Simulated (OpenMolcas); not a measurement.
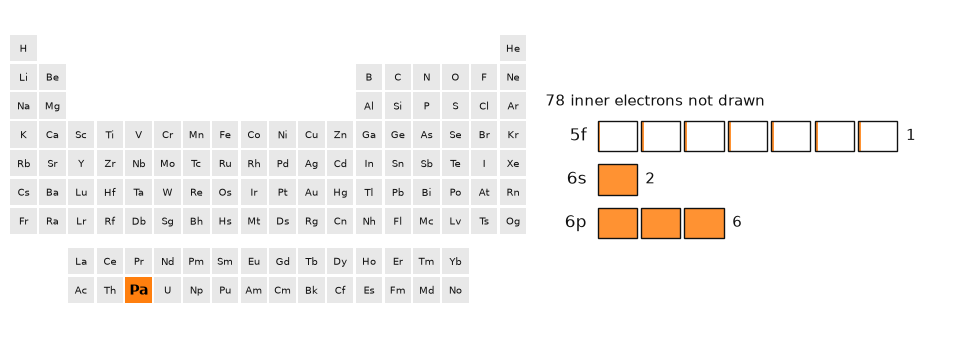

*Left, the place of protactinium in the periodic table; right, the outer shells of the leading configuration of the lowest level: a box for each of the 2l + 1 orbitals, shaded by the share of the shell that is filled, with the electron count at the right.*

## Multiconfigurational calculation, with input and output: Pa⁴⁺

Pa⁴⁺, among 8 point charges of −1.5 e at 2.41 Å, hexagonal bipyramid (D6h), axial distortion 1.01, whose field is part of the energies. Computed at this level: state-averaged CASSCF, active space 1 electron in the shell 5f, basis ANO-RCC-VDZP, DKH2 scalar Hamiltonian, spin-orbit coupling by RASSI with atomic mean-field integrals (OpenMolcas).

## Input
```
&GATEWAY
Coord
1

Pa 0.0 0.0 0.0
Basis=ANO-RCC-VDZP
Group=XYZ
NoMove
AngMom=0.0 0.0 0.0
AMFI
XField
4 Angstrom 0
2.410000 0.000000 0.000000 -1.500000
1.205000 2.087121 0.000000 -1.500000
1.205000 -2.087121 0.000000 -1.500000
0.000000 0.000000 2.434100 -1.500000
&SEWARD
&RASSCF
FileOrb=start.orb
Symmetry=2
Spin=2
nActEl=1 0 0
Inactive=21 22
Ras2=0 7
CIRoot=7 7 1
SDav=7
CIMx=300
Iter=120 100
PrWF=0.3
OrbListing=Nothing
MaxOrb=0
>>> COPY $Project.JobIph JOB001
&RASSI
NrOfJobIphs=1 7
1 2 3 4 5 6 7
IphNames
JOB001
EJob
SpinOrbit
DIPRint=1.0
SOCoupling=1000.0
Subsets=2
Property=9
'ANGMOM' 1 'ANGMOM' 2 'ANGMOM' 3 'MLTPL  1' 1 'MLTPL  1' 2 'MLTPL  1' 3
'AMFI' 1 'AMFI' 2 'AMFI' 3
SOProperty=3
'ANGMOM' 1 'ANGMOM' 2 'ANGMOM' 3
```

The file start.orb holds starting orbitals from an earlier step. A driver script formed the levels outside the program, from RASSI's spin-orbit matrix and the active-space energies, averaged over the components of each term or state.

Command:
```bash
OMP_NUM_THREADS=1 MOLCAS_MEM=2252 MOLCAS_PROJECT=a pymolcas a.inp > a.log  # once for each step of the input, in one work folder
```

## Log (extracts)
```
--- SEWARD ---
Basis set label: PA.ANO-RCC...8S7P5D3F1G.

      Electronic valence basis set:
      ------------------
      Associated Effective Charge  91.000000 au
      Associated Actual Charge     91.000000 au
      Nuclear Model: Point charge

      Shell  nPrim  nBasis  Cartesian Spherical Contaminant
         s      27       8        X
         p      24       7        X
         d      18       5                 X
         f      14       3                 X
         g       6       1                 X
                  Relativistic Douglas-Kroll-Hess integrals:
                    - DKH order of Hamiltonian: 2
                    - DKH order of Properties : 0
                  Atomic mean-field integrals
--- RASSCF ---
Wave function specifications:
      -----------------------------

      Number of closed shell electrons          86
      Number of electrons in active shells       1
      Max number of holes in RAS1 space          0
      Max nr of electrons in RAS3 space          0
      Number of inactive orbitals               43
      Number of active orbitals                  7
      Number of secondary orbitals              34
      Spin quantum number                      0.5
      State symmetry                             2
Orbital specifications:
      -----------------------

      Symmetry species                           1   2
                                                ag  au
      Frozen orbitals                            0   0
      Inactive orbitals                         21  22
      Active orbitals                            0   7
      RAS1 orbitals                              0   0
      RAS2 orbitals                              0   7
      RAS3 orbitals                              0   0
      Secondary orbitals                        21  13
      Deleted orbitals                           0   0
      Number of basis functions                 42  42
      Number of CSFs                             7
      Number of root(s) required                 7
      Iter CI   SX   CI       RASSCF       Energy    max ROT     max BLB   max BLB  Level Ln srch  Step   QN
          iter iter root      energy       change     param      element    value   shift minimum  type update
 Nr of preliminary CI iterations:   1
      Total energies have been shifted. Add               -27000.00 au
        1   1    8    0  -185.85084760    0.00E+00   1.51E-01*  21  31 2  2.16E-01*  0.34   0.00    SX    NO
        2   1    8    0  -185.94143370   -9.06E-02*  1.08E-02   17  30 1  5.20E-02*  0.46   0.00    SX    NO
        3   1    7    0  -185.94538017   -3.95E-03*  4.14E-03   21  31 2  1.63E-02*  0.45   0.00    SX    NO
        4   1    7    0  -185.94570486   -3.25E-04*  1.30E-03   21  31 2  4.95E-03*  0.46   0.00    SX    NO
        5   1    7    0  -185.94574514   -4.03E-05*  7.60E-04   21  31 2  1.92E-03*  0.46   1.58    LS   YES
        6   1    6    0  -185.94575149   -6.35E-06* -2.89E-04   18  31 1 -1.10E-03*  0.46   1.00    QN   YES
        7   1    6    0  -185.94575333   -1.84E-06*  1.51E-04   22  26 2  3.54E-04*  0.46   1.13    QN   YES
        8   1    5    0  -185.94575361   -2.76E-07*  6.83E-05   22  26 2  1.43E-04*  0.46   1.45    LS   YES
        9   1    4    0  -185.94575364   -2.98E-08*  1.89E-05   17  30 1  9.47E-05   0.46   1.00    QN   YES
       10   1    4    0  -185.94575365   -1.21E-08*  1.17E-05   22  26 2  2.33E-05   0.46   1.29    QN   YES
       11   1    3    0  -185.94575365   -1.15E-09  -3.00E-06   22  26 2  6.63E-06   0.46   1.09    QN   YES
      Convergence after 11 iterations
       12   1    3    0  -185.94575365    1.09E-11  -3.00E-06   22  26 2  1.94E-06   0.46   1.09    QN   YES
      Natural orbitals and occupation numbers for root  1
      sym 2:  -0.000000   0.000000  -0.000000  -0.000000   0.000000   1.000000   0.000000
      Natural orbitals and occupation numbers for root  2
      sym 2:  -0.000000   1.000000  -0.000000   0.000000  -0.000000   0.000000  -0.000000
      Natural orbitals and occupation numbers for root  3
      sym 2:   0.000000  -0.000000  -0.000000   0.000000   1.000000  -0.000000   0.000000
::    RASSCF root number  1 Total energy: -27185.95186895
::    RASSCF root number  2 Total energy: -27185.95186895
::    RASSCF root number  3 Total energy: -27185.94982583
::    RASSCF root number  4 Total energy: -27185.94982582
::    RASSCF root number  5 Total energy: -27185.94695393
::    RASSCF root number  6 Total energy: -27185.93693117
::    RASSCF root number  7 Total energy: -27185.93300091
--- RASSI ---
SPIN-FREE ENERGIES:
  (Shifted by EMIN (a.u.) =     -27185.9518689546)

 SF State       Relative EMIN(au)   Rel lowest level(eV)    D:o, cm**(-1)      L_eff

     1             0.0000000000        0.0000000000              0.0000         3.0
     2             0.0000000021        0.0000000563              0.0005         3.0
     3             0.0020431288        0.0555963658            448.4149         3.0
     4             0.0020431301        0.0555964014            448.4152         3.0
     5             0.0049150241        0.1337446186           1078.7231         3.0
     6             0.0149377805        0.4064777150           3278.4639         3.0
     7             0.0188680401        0.5134255258           4141.0561         3.0
     Dipole printing threshold changed to   1.00000000E+00
Eigenvalues of complex Hamiltonian:
   -----------------------------------
  (Shifted by EMIN (a.u.) =     -27185.9518689546)

 SO State       Relative EMIN(au)   Rel lowest level(eV)    D:o, cm**(-1)     J-value

     1            -0.0157420514        0.0000000000              0.0000         2.1
     2            -0.0157420514        0.0000000000              0.0000         2.1
     3            -0.0134147605        0.0633288105            510.7813         2.5
     4            -0.0134147605        0.0633288105            510.7813         2.5
     5            -0.0042847131        0.3117700575           2514.5951         1.3
     6            -0.0042847131        0.3117700575           2514.5951         1.3
     7             0.0139291457        0.8073944028           6512.0750         3.2
     8             0.0139291457        0.8073944028           6512.0750         3.2
     9             0.0160720836        0.8657067134           6982.3955         3.5
    10             0.0160720836        0.8657067134           6982.3955         3.5
    11             0.0164238499        0.8752787644           7059.5993         2.5
    12             0.0164238499        0.8752787644           7059.5993         2.5
    13             0.0298235513        1.2399032135          10000.4938         1.4
    14             0.0298235513        1.2399032135          10000.4938         1.4
Weights of the five most important spin-orbit-free states for each spin-orbit state.

 SO State  Total energy (au)           Spin-free states, spin, and weights
 -------------------------------------------------------------------------------------------------------
    1        -0.015742       1 0.5  0.3722    2 0.5  0.3722    3 0.5  0.1278    4 0.5  0.1278    5 0.5  0.0000
    2        -0.015742       1 0.5  0.3722    2 0.5  0.3722    3 0.5  0.1278    4 0.5  0.1278    5 0.5  0.0000
    3        -0.013415       5 0.5  0.3784    4 0.5  0.3108    3 0.5  0.3108    2 0.5  0.0000    6 0.5  0.0000
    4        -0.013415       5 0.5  0.3784    4 0.5  0.3108    3 0.5  0.3108    2 0.5  0.0000    6 0.5  0.0000
    5        -0.004285       6 0.5  0.3336    7 0.5  0.2658    2 0.5  0.2003    1 0.5  0.2003    5 0.5  0.0000
    6        -0.004285       6 0.5  0.3336    7 0.5  0.2658    2 0.5  0.2003    1 0.5  0.2003    5 0.5  0.0000
    7         0.013929       3 0.5  0.3722    4 0.5  0.3722    1 0.5  0.1278    2 0.5  0.1278    5 0.5  0.0000
    8         0.013929       3 0.5  0.3722    4 0.5  0.3722    1 0.5  0.1278    2 0.5  0.1278    5 0.5  0.0000
    9         0.016072       5 0.5  0.6216    4 0.5  0.1892    3 0.5  0.1892    2 0.5  0.0000    1 0.5  0.0000
   10         0.016072       5 0.5  0.6216    4 0.5  0.1892    3 0.5  0.1892    2 0.5  0.0000    1 0.5  0.0000
   11         0.016424       2 0.5  0.2986    1 0.5  0.2986    6 0.5  0.2617    7 0.5  0.1411    5 0.5  0.0000
   12         0.016424       2 0.5  0.2986    1 0.5  0.2986    6 0.5  0.2617    7 0.5  0.1411    5 0.5  0.0000
```

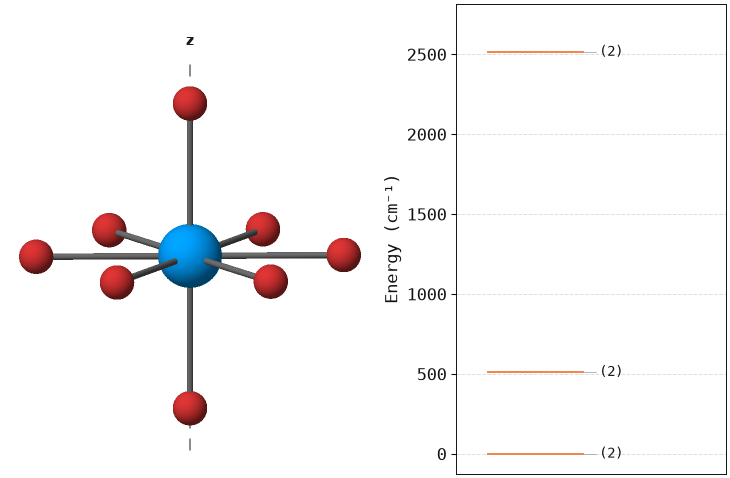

*Pa⁴⁺ (5f) among 8 point charges of −1.5 e at 2.41 Å, arranged as: hexagonal bipyramid (D6h), axial distortion 1.01, with its levels. Labels give the representation in O, Td, D4 or D3 as the site allows (double group for half-integer spin) where it could be assigned and, in brackets, the degeneracy; spin-free states, where drawn, share the zero of the spin-orbit levels.*

The ground level is a Kramers doublet, 100 % from states of spin multiplicity 2, effective J = 2.50, with |mJ| = 3/2 the largest share (100 %). Its principal g values are 0.00, 0.00 and 2.51, easy-axis. The next level lies at 511 cm⁻¹. The lowest J multiplet spreads over 2,510 cm⁻¹.

## Key numbers

- outcome: converged
- energy of the lowest spin-free term: −27185.95187 hartree
- energy of the lowest spin-orbit level: −27185.96761 hartree
- largest spread among components of a term: 0.0 cm⁻¹
- hardware: 1 thread of Arm Neoverse V2, 24 GiB of memory available, shared host
- wall time: 2.4 s

## Notes

Caveats: point charges have no covalency.
